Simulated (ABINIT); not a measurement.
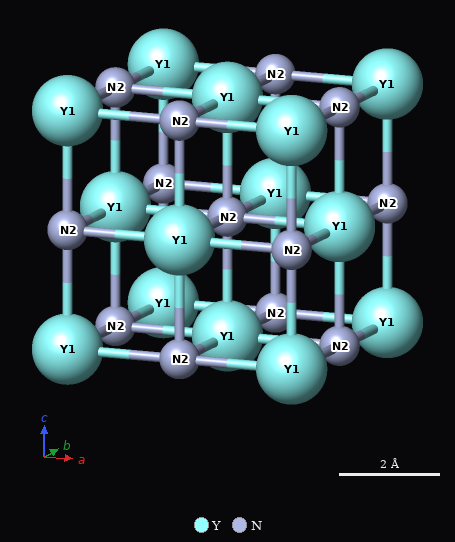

Figure 1. The structure (ball-and-stick view of the cell 4 times as large as that of the calculation, set on its symmetry axes, seen slightly off an axis; atoms are numbered from 1 in the order of the input). An atom can appear more than once, as a periodic image. Near neighbours in the periodic cell (some may lie outside the picture): Y has 6 N at 2.44 Å; N has 6 Y at 2.44 Å.

# Run report: YN, dielectric calculation (part 1 of 3)

YN (2 atoms in the cell), computed with Kohn-Sham DFT of a periodic cell, PBE, PseudoDojo NC SR PBE v0.4.1 standard, no spin polarisation (ABINIT 10.8.3).

The structure derives from an entry of the Crystallography Open Database.

Input file:
```
# Datasets
ndtset 3

# Pseudopotentials
pp_dirpath "./"
pseudos "Y.upf, N.upf"

# Structure
acell 3.4485597718 3.4485597718 3.4485597718 Angstrom
rprim
     0.0000000000     0.7071067812     0.7071067812
     0.7071067812     0.0000000000     0.7071067812
     0.7071067812     0.7071067812     0.0000000000
ntypat 2
znucl 39 7
natom 2
typat 1 2
xred
            0.0            0.0            0.0
            1/2            1/2            1/2

# Plane-wave basis
ecut 35.0

# k points
ngkpt 4 4 4
nshiftk 4
shiftk
     0.5000000000     0.5000000000     0.5000000000
     0.5000000000     0.0000000000     0.0000000000
     0.0000000000     0.5000000000     0.0000000000
     0.0000000000     0.0000000000     0.5000000000

# Exchange and correlation
ixc 11

# Bands and occupations
nband 8
occopt 1

# SCF cycle
nstep 80
diemac 6.0

# Output
prteig 0
prtebands 0
prtwf 0
prtden 0
prtpot 0

# Dataset 1: ground state
kptopt1 1
tolvrs1 1.0e-15
prtwf1 1

# Dataset 2: derivatives of the wave functions by k
iscf2 -3
rfelfd2 2
rfdir2 1 1 1
getwfk2 1
kptopt2 2
nqpt2 1
qpt2 0.0 0.0 0.0
tolwfr2 1.0e-18
prtwf2 1

# Dataset 3: response at q = 0 to electric field
rfelfd3 3
rfdir3 1 1 1
getwfk3 1
getddk3 2
kptopt3 2
nqpt3 1
qpt3 0.0 0.0 0.0
tolvrs3 1.0e-10
```

File mrgddb.in:
```
merged_DDB
YN
2
runo_DS1_DDB
runo_DS3_DDB
```

File anaddb.abi:
```
ddb_filepath "merged_DDB"
output_file "anaddb.abo"
outdata_prefix "ana"
asr 1
chneut 1
dipdip 1
dieflag 2
enunit 0
```

Run on 4 threads of Arm Neoverse V1, 24 GiB of memory available, shared host.

Launched with:
```bash
mpirun --bind-to none -np 4 abinit run.abi > log 2>&1
mrgddb < mrgddb.in > mrgddb.log 2>&1
anaddb anaddb.abi > anaddb.log 2>&1
```

Log:
```
.Version 10.8.3 of ABINIT
 DATASET    1 : space group Fm -3 m (#225); Bravais cF (face-center cubic)
================================================================================
 Values of the parameters that define the memory need for DATASET  1.
     intxc =       0    ionmov =       0      iscf =       7    lmnmax =       6
     lnmax =       6     mgfft =      36  mpssoang =       3    mqgrid =    3001
     natom =       2  nloc_mem =       1    nspden =       1   nspinor =       1
    nsppol =       1      nsym =      48    n1xccc =    2501    ntypat =       2
    occopt =       1   xclevel =       2
       mpw =        1945          nfft =       46656          nkpt =          10
================================================================================
================================================================================

 DATASET    2 : space group Fm -3 m (#225); Bravais cF (face-center cubic)
================================================================================
 Values of the parameters that define the memory need for DATASET  2 (RF).
     intxc =       0      iscf =      -3    lmnmax =       6     lnmax =       6
     mgfft =      36  mpssoang =       3    mqgrid =    3001     natom =       2
  nloc_mem =       1    nspden =       1   nspinor =       1    nsppol =       1
      nsym =      48    n1xccc =    2501    ntypat =       2    occopt =       1
   xclevel =       2
      nfft =       46656          nkpt =         128
================================================================================
================================================================================

 DATASET    3 : space group Fm -3 m (#225); Bravais cF (face-center cubic)
================================================================================
 Values of the parameters that define the memory need for DATASET  3 (RF).
     intxc =       0      iscf =       7    lmnmax =       6     lnmax =       6
     mgfft =      36  mpssoang =       3    mqgrid =    3001     natom =       2
  nloc_mem =       1    nspden =       1   nspinor =       1    nsppol =       1
      nsym =      48    n1xccc =    2501    ntypat =       2    occopt =       1
   xclevel =       2
      nfft =       46656          nkpt =         128
================================================================================
================================================================================

--------------------------------------------------------------------------------
------------- Echo of variables that govern the present computation ------------
--------------------------------------------------------------------------------
 -outvars: echo values of preprocessed input variables --------
            acell      6.5168334975E+00  6.5168334975E+00  6.5168334975E+00 Bohr
              amu      8.89058500E+01  1.40067400E+01
           diemac      6.00000000E+00
             ecut      3.50000000E+01 Hartree
           getddk1          0
           getddk2          0
           getddk3          2
           getwfk1          0
           getwfk2          1
           getwfk3          1
             iscf1          7
             iscf2         -3
             iscf3          7
              ixc          11
           jdtset        1    2    3
                       outvar_i_n : Printing only first  50 k-points.
           kptopt1          1
           kptopt2          2
           kptopt3          2
         kptrlatt        4   -4    4     -4    4    4     -4   -4    4
          kptrlen      3.68647773E+01
            natom           2
            nband1          8
            nband2          8
            nband3          8
           ndtset           3
            ngfft          36      36      36
             nkpt1         10
             nkpt2        128
             nkpt3        128
             nqpt1          0
             nqpt2          1
             nqpt3          1
            nstep          80
             nsym          48
           ntypat           2
        optdriver1          0
        optdriver2          1
        optdriver3          1
           prtden           0
        prtebands           0
           prteig           0
            prtwf1          1
            prtwf2          1
            prtwf3          0
           rfelfd1          0
           rfelfd2          2
           rfelfd3          3
            rprim      0.0000000000E+00  7.0710678120E-01  7.0710678120E-01
                       7.0710678120E-01  0.0000000000E+00  7.0710678120E-01
                       7.0710678120E-01  7.0710678120E-01  0.0000000000E+00
           shiftk      5.00000000E-01  5.00000000E-01  5.00000000E-01
          spgroup         225
           tolvrs1     1.00000000E-15
           tolvrs2     0.00000000E+00
           tolvrs3     1.00000000E-10
           tolwfr1     0.00000000E+00
           tolwfr2     1.00000000E-18
           tolwfr3     0.00000000E+00
            typat      1  2
                       outvars : Printing only first  50 k-points.
           xangst      0.0000000000E+00  0.0000000000E+00  0.0000000000E+00
                       2.4385000000E+00  2.4385000000E+00  2.4385000000E+00
            xcart      0.0000000000E+00  0.0000000000E+00  0.0000000000E+00
                       4.6080971581E+00  4.6080971581E+00  4.6080971581E+00
             xred      0.0000000000E+00  0.0000000000E+00  0.0000000000E+00
                       5.0000000000E-01  5.0000000000E-01  5.0000000000E-01
            znucl       39.00000    7.00000

================================================================================

 chkinp: Checking input parameters for consistency, jdtset=   1.

 chkinp: Checking input parameters for consistency, jdtset=   2.

 chkinp: Checking input parameters for consistency, jdtset=   3.

================================================================================
== DATASET  1 ==================================================================

--- !DatasetInfo
iteration_state: {dtset: 1, }
dimensions: {natom: 2, nkpt: 10, mband: 8, nsppol: 1, nspinor: 1, nspden: 1, mpw: 1945, }
cutoff_energies: {ecut:  35.0, pawecutdg:  -1.0, }
electrons: {nelect:   1.60000000E+01, charge:   0.00000000E+00, occopt:   1.00000000E+00, tsmear:   1.00000000E-02, }
meta: {optdriver: 0, ionmov: 0, optcell: 0, iscf: 7, paral_kgb: 0, }
...

 Exchange-correlation functional for the present dataset will be:
  GGA: Perdew-Burke-Ernzerhof functional - ixc=11
  J.P.Perdew, K.Burke, M.Ernzerhof, PRL 77, 3865 (1996)

 Real(R)+Recip(G) space primitive vectors, cartesian coordinates (Bohr,Bohr^-1):
 R(1)=  0.0000000  4.6080972  4.6080972  G(1)= -0.1085047  0.1085047  0.1085047
 R(2)=  4.6080972  0.0000000  4.6080972  G(2)=  0.1085047 -0.1085047  0.1085047
 R(3)=  4.6080972  4.6080972  0.0000000  G(3)=  0.1085047  0.1085047 -0.1085047
 Unit cell volume ucvol=  1.9570183E+02 bohr^3
 Angles (23,13,12)=  6.00000000E+01  6.00000000E+01  6.00000000E+01 degrees

 getcut: wavevector=  0.0000  0.0000  0.0000  ngfft=  36  36  36
         ecut(hartree)=     35.000   => boxcut(ratio)=   2.07428

--- Pseudopotential description ------------------------------------------------
- pspini: atom type   1  psp file is ./Y.upf
  39.00000  11.00000  171031                  znucl, zion, pspdat
12 -101130 2 -1 1766                          pspcod,pspxc,lmax,lloc,mmax
     nproj     2     2     2

- pspini: atom type   2  psp file is ./N.upf
   7.00000   5.00000  171031                  znucl, zion, pspdat
12 -101130 1 -1 1058                          pspcod,pspxc,lmax,lloc,mmax
     nproj     2     2     0

   3.79442953E+02                                ecore*ucvol(ha*bohr**3)
--------------------------------------------------------------------------------

================================================================================

--- !BeginCycle
iteration_state: {dtset: 1, }
solver: {iscf: 7, nstep: 80, nline: 4, wfoptalg: 0, }
tolerances: {tolvrs: 1.00E-15, }
...

     iter   Etot(hartree)      deltaE(h)  residm     vres2
 ETOT  1  -51.129948665739    -5.113E+01 1.195E-01 6.340E+02
 ETOT  2  -50.944157305155     1.858E-01 3.505E-03 1.454E+03
 ETOT  3  -51.288984061458    -3.448E-01 8.380E-03 3.659E+01
 ETOT  4  -51.297562105337    -8.578E-03 6.698E-04 3.949E+00
 ETOT  5  -51.298240063382    -6.780E-04 4.293E-05 5.856E-01
 ETOT  6  -51.298395095305    -1.550E-04 4.362E-06 1.772E-03
 ETOT  7  -51.298396466100    -1.371E-06 2.008E-06 4.084E-04
 ETOT  8  -51.298396700319    -2.342E-07 1.460E-07 1.996E-04
 ETOT  9  -51.298396765199    -6.488E-08 4.620E-08 2.355E-05
 ETOT 10  -51.298396776276    -1.108E-08 7.592E-09 1.373E-08
 ETOT 11  -51.298396777337    -1.061E-09 2.611E-09 1.049E-08
 ETOT 12  -51.298396777550    -2.126E-10 3.295E-10 1.719E-08
 ETOT 13  -51.298396777601    -5.084E-11 1.117E-10 2.055E-10
 ETOT 14  -51.298396777611    -1.007E-11 1.536E-11 3.247E-10
 ETOT 15  -51.298396777613    -1.769E-12 4.920E-12 9.613E-12
 ETOT 16  -51.298396777613    -8.455E-13 7.136E-13 6.094E-11
 ETOT 17  -51.298396777612     9.166E-13 2.170E-13 2.826E-12
 ETOT 18  -51.298396777613    -6.182E-13 3.430E-14 7.071E-12
 ETOT 19  -51.298396777613    -7.105E-14 9.601E-15 5.106E-13
 ETOT 20  -51.298396777612     7.603E-13 1.785E-15 4.043E-14
 ETOT 21  -51.298396777613    -5.969E-13 4.162E-16 8.148E-16

 At SCF step   21       vres2   =  8.15E-16 < tolvrs=  1.00E-15 =>converged.

 Cartesian components of stress tensor (hartree/bohr^3)
  sigma(1 1)= -8.12202115E-05  sigma(3 2)=  0.00000000E+00
  sigma(2 2)= -8.12202115E-05  sigma(3 1)=  0.00000000E+00
  sigma(3 3)= -8.12202115E-05  sigma(2 1)=  0.00000000E+00

--- !ResultsGS
iteration_state: {dtset: 1, }
comment   : Summary of ground state results
lattice_vectors:
- [  0.0000000,   4.6080972,   4.6080972, ]
- [  4.6080972,   0.0000000,   4.6080972, ]
- [  4.6080972,   4.6080972,   0.0000000, ]
lattice_lengths: [   6.51683,    6.51683,    6.51683, ]
lattice_angles: [ 60.000,  60.000,  60.000, ] # degrees, (23, 13, 12)
lattice_volume:   1.9570183E+02
convergence: {deltae: -5.969E-13, res2:  8.148E-16, residm:  4.162E-16, diffor: null, }
etotal    :  -5.12983968E+01
entropy   :   0.00000000E+00
fermie    :   3.11975021E-01
cartesian_stress_tensor: # hartree/bohr^3
- [ -8.12202115E-05,   0.00000000E+00,   0.00000000E+00, ]
- [  0.00000000E+00,  -8.12202115E-05,   0.00000000E+00, ]
- [  0.00000000E+00,   0.00000000E+00,  -8.12202115E-05, ]
pressure_GPa:   2.3896E+00
xred      :
- [  0.0000E+00,   0.0000E+00,   0.0000E+00,  Y]
- [  5.0000E-01,   5.0000E-01,   5.0000E-01,  N]
cartesian_forces: # hartree/bohr
- [ -0.00000000E+00,  -0.00000000E+00,  -0.00000000E+00, ]
- [ -0.00000000E+00,  -0.00000000E+00,  -0.00000000E+00, ]
force_length_stats: {min:   0.00000000E+00, max:   0.00000000E+00, mean:   0.00000000E+00, }
...

 Integrated electronic density in atomic spheres:
 ------------------------------------------------
 Atom  Sphere_radius  Integrated_density
    1        2.00000          7.52433321
    2        2.00000          5.04086792
================================================================================

 ----iterations are completed or convergence reached----

 Mean square residual over all n,k,spin=   52.249E-19; max=  41.622E-17
 reduced coordinates (array xred) for    2 atoms
       0.000000000000      0.000000000000      0.000000000000
       0.500000000000      0.500000000000      0.500000000000
 rms dE/dt=  0.0000E+00; max dE/dt=  0.0000E+00; dE/dt below (all hartree)
    1       0.000000000000      0.000000000000      0.000000000000
    2       0.000000000000      0.000000000000      0.000000000000

 cartesian coordinates (angstrom) at end:
    1      0.00000000000000     0.00000000000000     0.00000000000000
    2      2.43850000001330     2.43850000001330     2.43850000001330

 cartesian forces (hartree/bohr) at end:
    1     -0.00000000000000    -0.00000000000000    -0.00000000000000
    2     -0.00000000000000    -0.00000000000000    -0.00000000000000
 frms,max,avg= 0.0000000E+00 0.0000000E+00   0.000E+00  0.000E+00  0.000E+00 h/b

 cartesian forces (eV/Angstrom) at end:
    1     -0.00000000000000    -0.00000000000000    -0.00000000000000
    2     -0.00000000000000    -0.00000000000000    -0.00000000000000
 frms,max,avg= 0.0000000E+00 0.0000000E+00   0.000E+00  0.000E+00  0.000E+00 e/A
 length scales=  6.516833497525  6.516833497525  6.516833497525 bohr
              =  3.448559771800  3.448559771800  3.448559771800 angstroms
 Fermi (or HOMO) energy (hartree) =   0.31198   Average Vxc (hartree)=  -0.42167
 Eigenvalues (hartree) for nkpt=  10  k points:
 kpt#   1, nband=  8, wtk=  0.09375, kpt= -0.1250 -0.2500  0.0000 (reduced coord)
  -1.16611   -0.43843   -0.42385   -0.42309   -0.11653    0.24281    0.29406    0.30171
 prteigrs : prtvol=0 or 1, do not print more k-points.

--- !EnergyTerms
iteration_state     : {dtset: 1, }
comment             : Components of total free energy in Hartree
kinetic             :  1.85912396942253E+01
hartree             :  6.26633943903119E+00
xc                  : -1.10933817801196E+01
Ewald energy        : -4.28192187080321E+01
psp_core            :  1.93888305271531E+00
local_psp           : -2.75543522257004E+01
non_local_psp       :  3.37209375026730E+00
total_energy        : -5.12983967776130E+01
total_energy_eV     : -1.39590048851521E+03
band_energy         : -3.58472424480894E+00
...

 Cartesian components of stress tensor (hartree/bohr^3)
  sigma(1 1)= -8.12202115E-05  sigma(3 2)=  0.00000000E+00
  sigma(2 2)= -8.12202115E-05  sigma(3 1)=  0.00000000E+00
  sigma(3 3)= -8.12202115E-05  sigma(2 1)=  0.00000000E+00

-Cartesian components of stress tensor (GPa)         [Pressure=  2.3896E+00 GPa]
- sigma(1 1)= -2.38958112E+00  sigma(3 2)=  0.00000000E+00
- sigma(2 2)= -2.38958112E+00  sigma(3 1)=  0.00000000E+00
- sigma(3 3)= -2.38958112E+00  sigma(2 1)=  0.00000000E+00

================================================================================
== DATASET  2 ==================================================================

--- !DatasetInfo
iteration_state: {dtset: 2, }
dimensions: {natom: 2, nkpt: 128, mband: 8, nsppol: 1, nspinor: 1, nspden: 1, mpw: 1945, }
cutoff_energies: {ecut:  35.0, pawecutdg:  -1.0, }
electrons: {nelect:   1.60000000E+01, charge:   0.00000000E+00, occopt:   1.00000000E+00, tsmear:   1.00000000E-02, }
meta: {optdriver: 1, rfelfd: 2, }
...

 mkfilename : getwfk/=0, take file _WFK from output of DATASET   1.

 Exchange-correlation functional for the present dataset will be:
  GGA: Perdew-Burke-Ernzerhof functional - ixc=11
  J.P.Perdew, K.Burke, M.Ernzerhof, PRL 77, 3865 (1996)

 Real(R)+Recip(G) space primitive vectors, cartesian coordinates (Bohr,Bohr^-1):
 R(1)=  0.0000000  4.6080972  4.6080972  G(1)= -0.1085047  0.1085047  0.1085047
 R(2)=  4.6080972  0.0000000  4.6080972  G(2)=  0.1085047 -0.1085047  0.1085047
 R(3)=  4.6080972  4.6080972  0.0000000  G(3)=  0.1085047  0.1085047 -0.1085047
 Unit cell volume ucvol=  1.9570183E+02 bohr^3
 Angles (23,13,12)=  6.00000000E+01  6.00000000E+01  6.00000000E+01 degrees
 setup1 : take into account q-point for computing boxcut.

 getcut: wavevector=  0.0000  0.0000  0.0000  ngfft=  36  36  36
         ecut(hartree)=     35.000   => boxcut(ratio)=   2.07428
--------------------------------------------------------------------------------

 ==>  initialize data related to q vector <==

 The list of irreducible perturbations for this q vector is:
    1)    idir= 1    ipert=   3
    2)    idir= 2    ipert=   3
    3)    idir= 3    ipert=   3

================================================================================

--------------------------------------------------------------------------------
 Perturbation wavevector (in red.coord.)   0.000000  0.000000  0.000000
 Perturbation : derivative vs k along direction   1
 The set of symmetries contains only one element for this perturbation.
 symkpt : not enough symmetry to change the number of k points.
```

The ABINIT run behind this (2 atoms in its input) took 1.8 min (wall time) on 4 MPI ranks of Arm Neoverse V1. The machine was shared, so the time is rough.
